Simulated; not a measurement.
# Optical response of a layer of MgVCl2O (model structure), part 2 of 2

Aim: how much light one layer of MgVCl2O (model structure) absorbs, and at which energies. The structure is a model built here, which may or may not match a known phase.

DFT, PBE+U, plane-wave PAW, default files, scalar-relativistic, independent-particle optical response without local fields.

So far: Set-up; Relaxation.

## Step 3: Ground state and bands

The self-consistent density comes first; it also tells whether there is a gap, which decides the occupations and the need for a Drude term.

This step: DFT, PBE+U, plane-wave PAW, default files, scalar-relativistic, ground state.

The cell differs from the one that the last finished run ended in (c 30.716 → 18.280 Å).

File input.yaml:

```yaml
crystal:
  lattice:
    - [4.3067857736, -0.0001586082, 0.0]
    - [0.0001454578, 3.9231054777, 0.0]
    - [0.0, 0.0, 18.28]
  atoms:
    - { symbol: V, position: [1.1068e-05, 0.500116762, 0.5], spin: 2.0 }
    - { symbol: Cl, position: [1.10639e-05, 0.000116466, 0.4102158601] }
    - { symbol: Cl, position: [1.10721e-05, 0.000117058, 0.5897841399] }
    - { symbol: Mg, position: [0.500011068, 0.000116762, 0.5] }
    - { symbol: O, position: [0.500011068, 0.500116762, 0.5] }
magnetization:
  spin_polarized: true
kpoints:
  mp_grid: { grid: [6, 7, 1] }
  band_path:
    path:
      - [0.0, 0.0, 0.0]
      - [-0.5, 0.0, 0.0]
      - [-0.5, -0.5, 0.0]
      - [0.0, -0.5, 0.0]
      - [0.0, 0.0, 0.0]
      - [-0.5, -0.5, 0.0]
    npoints: 12
scf:
  occupations: { method: fermi_dirac, width: 0.05 }
  n_extra_bands: 10
hamiltonian:
  xc: pbe
  pseudopotentials: { kind: paw }
  hubbard: [{ species: V, l: d, u_eff: 3.25 }]
output:
  forces: true
  stress: true
  populations: true
  write_bands: true
```

Launch:

```bash
$ dft run input.yaml --threads 4 --pin off --max-ram 8192MiB --backend cpu --events-out ev --progress --plain --runs-dir out
```

Numbers of over 12 decimals in the logs are rounded to 6 here.

What it wrote:

```text
Warning: the atoms were moved onto the symmetric positions of the space group found under crystal.symmetry.tolerance 1.0e-5 (fractional; no operation is sought that the atoms, as they stand in a round, miss by more than twice it, and no atom is moved by as much as it), and the run uses the moved positions. Before a round's move an operation carried an atom to 2.32e-6 Å from where it should land, the largest such dist [...]
[...]
Crystal: 5 atoms, lattice volume = 308.858 Å³
Basis set: ecut = 420 eV, 6031 PW (Γ), exchange–correlation on 60×54×250 points (8 copies of the dense FFT grid, shifted against one another)
Bands: 32, of which v1, the nominal top of the filled ones, is band 22 counted from 1 (21 counted from 0)
Symmetry: 8 space group operations
[...]
k-points: 16 of 42
[...]
Starting moments: Σ|m| = 2 μB on 1 of 5 sites
[...]
SCF iter   1: F=—  HF=-7567.449792 eV  |F-HF|=—  |Δ(HF+E_count)|=         —  Δρ=3.27e-2 (↑3.27e-2 ↓2.70e-2)  dr2=9.72e0  dr2_m=6.95e-1  M=3.000 μB ∫|m|=3.165 μB  β_m=1.00  ethr=3.10e-3  ⟨swp⟩=10.1  Hψ=5817  notcnv=0  defer=9
[...]
SCF iter  15: F=-7566.897750 eV  HF=-7566.897750 eV  |F-HF|=1.74e-9  |Δ(HF+E_count)|=   3.54e-8  Δρ=8.74e-7 (↑8.74e-7 ↓6.30e-7)  dr2=5.10e-10  dr2_m=1.41e-9  M=3.000 μB ∫|m|=3.122 μB  ethr=8.85e-11  ⟨swp⟩=3.4  Hψ=3441  notcnv=0
SCF 1 converged in 15 iterations: F = -7566.897750 eV  dr2 = 5.10e-10
[...]
NSCF: frozen V_eff on 61 k-points
SCF converged after 15 iterations
an eigenvalue changed by more than its tolerance at an iteration that met the thresholds in force, so the SCF went on 1 time: the last check found none over its tolerance
Magnetization: 3.0000 μB (23.0000 up, 20.0000 down)
Absolute magnetization: 3.1219 μB (∫|ρ↑−ρ↓|, with the PAW one-centre terms)
[...]
Per-site moments (μB) at R_I (Å): [(2.243021, 0.888275), (-0.003113, 1.055017), (-0.003113, 1.055017), (0.0021566, 0.809141), (0.032288, 0.809141)]
Free energy (F): -7566.897750 eV
[...]
Internal energy: -7566.897750 eV  (E = F + TS)
E sigma→0 (E₀):  -7566.897750 eV
Fermi energy:    -0.437914 eV
[...]
--- Forces (eV/Å), atoms counted from 1 ---
  atom   1  V      0.00000000     0.00000000     0.00000000
  atom   2  Cl    -0.00000000     0.00000000     0.00009976
  atom   3  Cl    -0.00000000    -0.00000000    -0.00009976
  atom   4  Mg     0.00000000    -0.00000000     0.00000000
  atom   5  O      0.00000000     0.00000000     0.00000000
  max |Σ_I F_I| component: 4.07e-20 eV/Å
--- Stress (GPa, compression-positive) ---
        0.006730      -0.000000      -0.000000
       -0.000000       0.006100       0.000000
       -0.000000       0.000000      -0.000140
  P = ⅓ Tr σ = 0.0042 GPa (0.042 kbar)
--- Band table (eV; the first three rows and the last of 32) ---
  k-point 0 ↑: bands = [... 18 lower, -4.2813, -4.1117, -3.7686, -3.2728, -2.8690, 0.8902, 1.0562, 1.1664, ... 6 higher]
  k-point 1 ↑: bands = [... 18 lower, -4.5007, -3.9924, -3.5543, -3.1911, -2.9670, 0.9881, 1.0290, 1.3329, ... 6 higher]
  k-point 2 ↑: bands = [... 18 lower, -4.7972, -3.8122, -3.2658, -3.2377, -3.2105, 0.8841, 1.1288, 2.1337, ... 6 higher]
  k-point 15 ↓: bands = [... 18 lower, -4.7328, -4.1948, 2.2686, 2.3313, 2.4764, 3.1912, 3.5066, 3.6831, ... 6 higher]
Occupation matrices written to <dir>
--- Löwdin populations: 5 sites ---
  site symbol       q [e]    m [muB]
     0      V     12.0552     2.9488
     1     Cl      7.4965    -0.0115
     2     Cl      7.4965    -0.0115
     3     Mg      8.4360     0.0015
     4      O      7.2295     0.0357
  spilling = 0.006654 (of n_electrons = 43.000000)
```

Run time: 12 s. Hardware: 4 threads of Intel Xeon Platinum 8488C (Sapphire Rapids), shared host; peak memory 1.2 GiB.

This step gave:

```
free energy            : -7566.8977 eV
Fermi energy           : -0.4379 eV
gap by band count      : 2.614 eV
magnetization          : 3.000 μB
absolute magnetization : 3.122 μB
site moments           : 2.243, -0.003113, -0.003113, 0.002157, 0.03229 μB
electrons              : 43
symmetry operations    : 8
gap on the k-mesh      : 2.614 eV
gap on the path        : 2.614 eV
```

There is a gap, 2.61 eV on the path, so no carriers' term is needed.

Both spins together. The electronic bands at the labelled points (eV, zero at the Fermi level; v1 is the highest filled band, c1 the lowest empty one):

```
point     v4     v3     v2     v1    c1    c2    c3    c4
    Γ  -3.57  -3.33  -2.83  -2.43  1.33  1.49  1.50  1.60
    X  -3.11  -2.79  -1.83  -1.29  1.62  2.05  2.30  2.86
    S  -3.80  -3.01  -1.92  -1.30  1.46  2.45  2.68  2.80
    Y  -3.19  -3.04  -3.04  -2.63  1.44  1.61  2.18  2.55
    Γ  -3.57  -3.33  -2.83  -2.43  1.33  1.49  1.50  1.60
    S  -3.80  -3.01  -1.92  -1.30  1.46  2.45  2.68  2.80
```

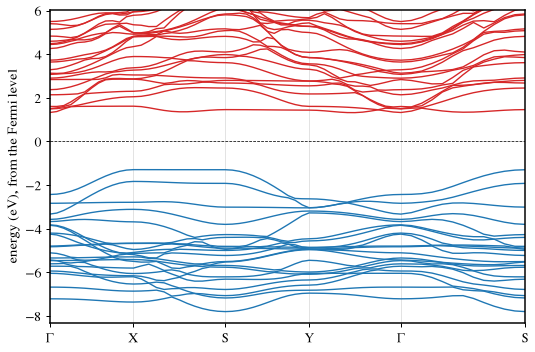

Electronic bands along the path; lines of filled and empty bands in two colours.

## Step 4: Spectrum

With the density converged, the vertical transitions are summed over the zone.

This step: DFT, PBE+U, plane-wave PAW, default files, scalar-relativistic, independent-particle optical response without local fields.

input.yaml, the sections that differ from step 3:

```yaml
kpoints:
  mp_grid: { grid: [6, 7, 1] }
scf:
  occupations: { method: gaussian, width: 0.02 }
output:
  optics:
    e_range: [0, 12]
    de: 0.05
    sigma: 0.1
    nscf_kmesh: { grid: [10, 10, 1] }
    bands: { spectra_wanted_up_to: 12 }
# crystal, magnetization, hamiltonian: as in step 3
```

What it wrote:

```text
[...]
Crystal: 5 atoms, lattice volume = 308.858 Å³
Basis set: ecut = 420 eV, 6031 PW (Γ)
Bands: 28, of which v1, the nominal top of the filled ones, is band 22 counted from 1 (21 counted from 0)
Symmetry: 8 space group operations
[...]
k-points: 16 of 42
[...]
Starting moments: Σ|m| = 2 μB on 1 of 5 sites
[...]
SCF iter   1: F=—  HF=-7567.447955 eV  |F-HF|=—  |Δ(HF+E_count)|=         —  Δρ=3.28e-2 (↑3.28e-2 ↓2.70e-2)  dr2=9.71e0  dr2_m=7.01e-1  M=3.000 μB ∫|m|=3.166 μB  β_m=1.00  ethr=3.10e-3  ⟨swp⟩=11.2  Hψ=5116  notcnv=0
[...]
SCF iter   9: F=—  HF=-7566.888158 eV  |F-HF|=—  |Δ(HF+E_count)|=   9.48e-3  Δρ=1.81e-4 (↑1.81e-4 ↓1.30e-4)  dr2=9.60e-6  dr2_m=6.66e-5  M=3.000 μB ∫|m|=3.138 μB  β_m=0.30  ethr=1.97e-7  ⟨swp⟩=2.5  Hψ=1539  notcnv=0  defer=45
[...]
spin-set hold released at iteration 9 (settled: charge residual and site-moment steps within their bounds): the magnetisation degrees of freedom join the quasi-Newton model from the next iteration; the mixer history was flushed
SCF iter  10: F=—  HF=-7566.893026 eV  |F-HF|=—  |Δ(HF+E_count)|=   4.87e-3  Δρ=1.79e-4 (↑1.79e-4 ↓1.07e-4)  dr2=1.64e-5  dr2_m=5.62e-5  M=3.000 μB ∫|m|=3.134 μB  β_m=0.65  ethr=2.23e-8  ⟨swp⟩=2.8  Hψ=1689  notcnv=0  defer=45
[...]
SCF iter  19: F=-7566.898223 eV  HF=-7566.898223 eV  |F-HF|=1.27e-11  |Δ(HF+E_count)|=  2.82e-11  Δρ=2.73e-8 (↑2.45e-8 ↓2.73e-8)  dr2=2.25e-12  dr2_m=1.25e-12  M=3.000 μB ∫|m|=3.122 μB  ethr=1.00e-12  ⟨swp⟩=11.8  Hψ=4037  notcnv=0
SCF 1 converged in 19 iterations: F = -7566.898223 eV  dr2 = 2.25e-12
[...]
output.optics: what the bands over the 67 summed would add to eps1, eps2 and the energy-loss function is held between a lower and an upper bound (9 Lanczos steps). eps1, eps2 and their loss function (loss_summed_bands) are given on every row as the summed bands alone make them. Along an axis, on a row where the two bounds hold the loss function to about 1 % of the greater of itself and 0.5 % of |1/eps|, its cell (loss_completed) is given, with the completed eps1 and eps2 that it is formed of (a cell that is left empty reads nan in the table and null in the record). The two bounds hold it so along every axis on all 241 rows up to 12.000 eV. [rest of the remark cut]
SCF converged after 19 iterations
Magnetization: 3.0000 μB (23.0000 up, 20.0000 down)
Absolute magnetization: 3.1219 μB (∫|ρ↑−ρ↓|, with the PAW one-centre terms)
[...]
Per-site moments (μB) at R_I (Å): [(2.243052, 0.888275), (-0.00311852, 1.055017), (-0.00311852, 1.055017), (0.00215675, 0.809141), (0.032292, 0.809141)]
Free energy (F): -7566.898223 eV
[...]
Internal energy: -7566.898223 eV  (E = F + TS)
E sigma→0 (E₀):  -7566.898223 eV
Fermi energy:    -0.423038 eV
[...]
--- Band table (eV; the first three rows and the last of 32) ---
  k-point 0 ↑: bands = [... 18 lower, -4.2813, -4.1115, -3.7687, -3.2729, -2.8691, 0.8906, 1.0568, 1.1662, ... 2 higher]
  k-point 1 ↑: bands = [... 18 lower, -4.5007, -3.9922, -3.5544, -3.1912, -2.9672, 0.9879, 1.0300, 1.3330, ... 2 higher]
  k-point 2 ↑: bands = [... 18 lower, -4.7972, -3.8120, -3.2659, -3.2378, -3.2106, 0.8839, 1.1298, 2.1338, ... 2 higher]
  k-point 15 ↓: bands = [... 18 lower, -4.7326, -4.1946, 2.2686, 2.3311, 2.4765, 3.1912, 3.5070, 3.6830, ... 2 higher]
Occupation matrices written to <dir>
```

Wall time 68 s (4 threads); peak memory 2.4 GiB; 4.3 min of CPU time.

This step gave:

| Item | Value |
| --- | --- |
| site moments | 2.243, -0.003119, -0.003119, 0.002157, 0.03229 μB |
| static polarisability along x | 1.161 Å |
| onset (0.5 % absorbance, or the direct gap if higher) | 4.529 eV |
| strongest absorbance peak | 11.38 eV |
| peak absorbance | 13.70 % |
| least direct gap on the mesh | 2.659 eV |
| bands summed | 67 |
| spectra valid up to | 16.42 eV |
| program's estimate of the k-sum error in Im epsilon | 0.07 % |
| electrons in the f-sum | 20.98 |

The absorbance of the free sheet has structure finer than the step of the table below, so its rows give means over 1 eV, whole bins alone (the curve runs from 0 to 12 eV). Peaks (eV: height): E ∥ x 7.0: 10.1, 9.1: 12.7, 9.8: 10.2, 11.4: 13.7; E ∥ y 6.2: 9.44, 7.4: 14.6, 8.4: 15.1, 11.2: 12.1.

Absorbance of the free sheet against photon energy; means over each step:

| photon energy (eV) | E ∥ x (%) | E ∥ y (%) |
| --- | --- | --- |
| 2 | 2.3e-5 | 0 |
| 3 | 0.0150 | 0.0248 |
| 4 | 0.0678 | 0.267 |
| 5 | 1.01 | 1.08 |
| 6 | 5.09 | 4.36 |
| 7 | 7.64 | 8.07 |
| 8 | 6.26 | 10.5 |
| 9 | 10.6 | 9.44 |
| 10 | 9.00 | 7.35 |
| 11 | 10.6 | 10.2 |

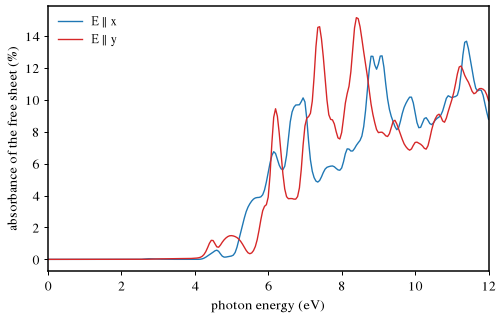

Absorbance of the free sheet, plotted against photon energy.

The Im polarisability per area has structure finer than the step of the table below, so its rows give means over 0.5 eV, whole bins alone (the curve runs from 0 to 12 eV). Peaks (eV: height): E ∥ x 6.15: 1.85, 6.95: 2.55, 8.80: 2.62, 9.85: 1.81, 11.40: 2.19; E ∥ y 6.20: 2.65, 7.35: 3.66, 8.40: 3.36, 11.25: 1.93.

Table of Im polarisability per area by photon energy; means over each step:

```
photon energy (eV)  E ∥ x (Å)  E ∥ y (Å)
               2.0          0          0
               2.5    0.00526     9.0e-4
               3.0     0.0104     0.0138
               3.5    0.00107     0.0206
               4.0    0.00313     0.0370
               4.5      0.124      0.306
               5.0      0.138      0.433
               5.5      0.955      0.216
               6.0       1.48       1.46
               6.5       1.89       1.28
               7.0       2.10       1.81
               7.5       1.19       2.85
               8.0       1.28       1.94
               8.5       1.63       2.89
               9.0       2.42       1.61
               9.5       1.62       1.44
              10.0       1.60       1.20
              10.5       1.44       1.34
              11.0       1.63       1.62
              11.5       1.90       1.70
```

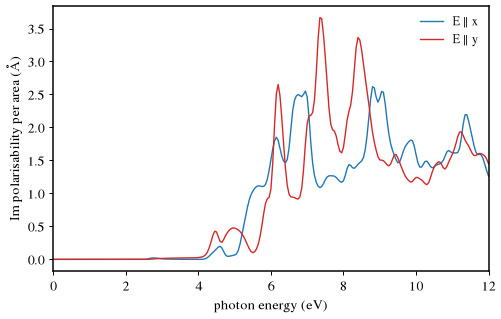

Im polarisability per area against photon energy.

Table of Re polarisability per area by photon energy:

```csv
photon energy (eV),E ∥ x (Å),E ∥ y (Å)
0,1.16,1.19
1,1.18,1.21
2,1.23,1.26
3,1.33,1.39
4,1.58,1.66
5,2.13,1.76
6,2.37,3.03
7,0.381,2.66
8,1.15,1.23
9,0.620,-0.285
10,-0.0716,0.0957
11,0.191,0.341
12,-0.607,-0.526
```

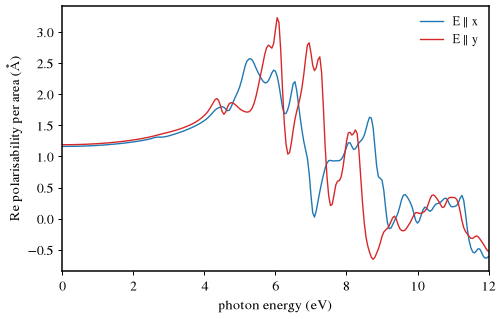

Re polarisability per area, plotted against photon energy.

## Step 5: Results

```
gap on the path                                       : 2.61 eV
static polarisability along x                         : 1.16 Å
onset (0.5 % absorbance, or the direct gap if higher) : 4.53 eV
strongest absorbance peak                             : 11.4 eV
peak absorbance                                       : 13.7 %
```

In words: At this level (PBE+U, independent particles) the MgVCl2O sheet has a static in-plane polarisability of 1.16 Å and absorbs 0.0 % of green light at normal incidence (E ∥ x). The absorbance passes 0.5 % only at 4.53 eV, 1.87 eV above the least direct gap: the lowest transitions are weak or forbidden for this polarisation, or few states take part. In the base run the highest peak of the absorbance is 13.7 % of normally incident light, at 11.38 eV (E ∥ x, up to 12 eV). Excitons and phonon-assisted transitions are missing, and so are local fields. In the base run ε includes the program's bounded estimate of what the bands above those summed add. The magnetic state comes from one start and need not be the lowest. In the base run the cell is 18.3 Å high, and the in-plane polarisability is (ε − 1) times that height over 4π; a run in another cell uses its own height.

[Logs are printed without paths, hosts, clocks, repeated set-up lines and the standing remarks that a program may print on its own settings, such as how far it seeks lower states.]

[Hosts, paths, dates, database ids (printed as entryN), source tags and the programs' standing remarks are cut or masked in the printed files.]
